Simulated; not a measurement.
System: Tm.

```
Tm
1.0
     2.27540   -1.60895    2.78678
     2.27540    3.21789    0.00000
    -2.27540    1.60895    2.78678
Tm
2
Direct
  0.00000 0.00000 0.00000
  0.50000 0.50000 0.50000
```

Space group Im-3m; a structure from a database of computed crystals, not necessarily the ambient phase; computed pressure about 3 GPa in this cell; the SCF solution may not be the lowest one; no Hubbard U on the f states and no spin–orbit coupling; spin-polarised.

These are results of an electronic-structure code, the program Kohn-Sham DFT of a periodic cell, BLYP, SSSP precision PAW, not measurements.

### Predict the valence pseudo-density, electron localisation function and spin density between the atoms.

Tm–Tm (3.41 Å): ρ at the midpoint is about 0.09 e/Å³; the ELF is about 0.10 at the midpoint (no localised pair shows between them).
The spin density sits on Tm: +1.3 μB (×2) in one cell of 2 atoms: parallel moments, as they must be, since the calculation's own cell holds one magnetic site. The cell of the calculation (1 atoms) carries 1.2 μB of net spin moment.

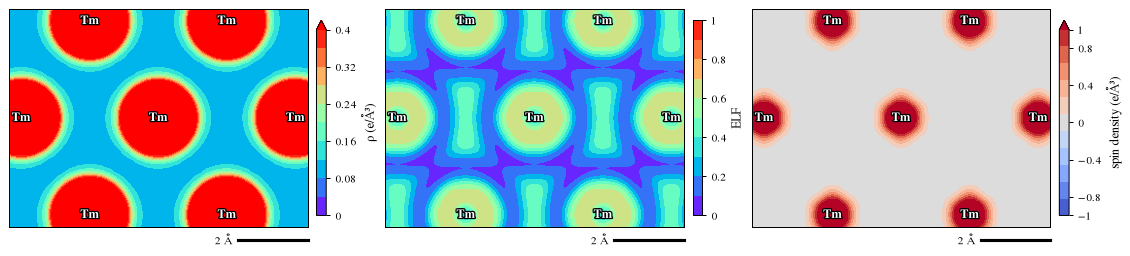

Computed valence pseudo-density, electron localisation function and spin density on the (101) plane of the conventional cell, in this order. 

Core electrons are frozen (PAW), and the valence fields are smoothed inside the atomic spheres.

The BLYP band structure behind this took 40 s (wall time) on 2 threads of Arm Neoverse N1. The host was shared, so the time is rough. The program was a development build.
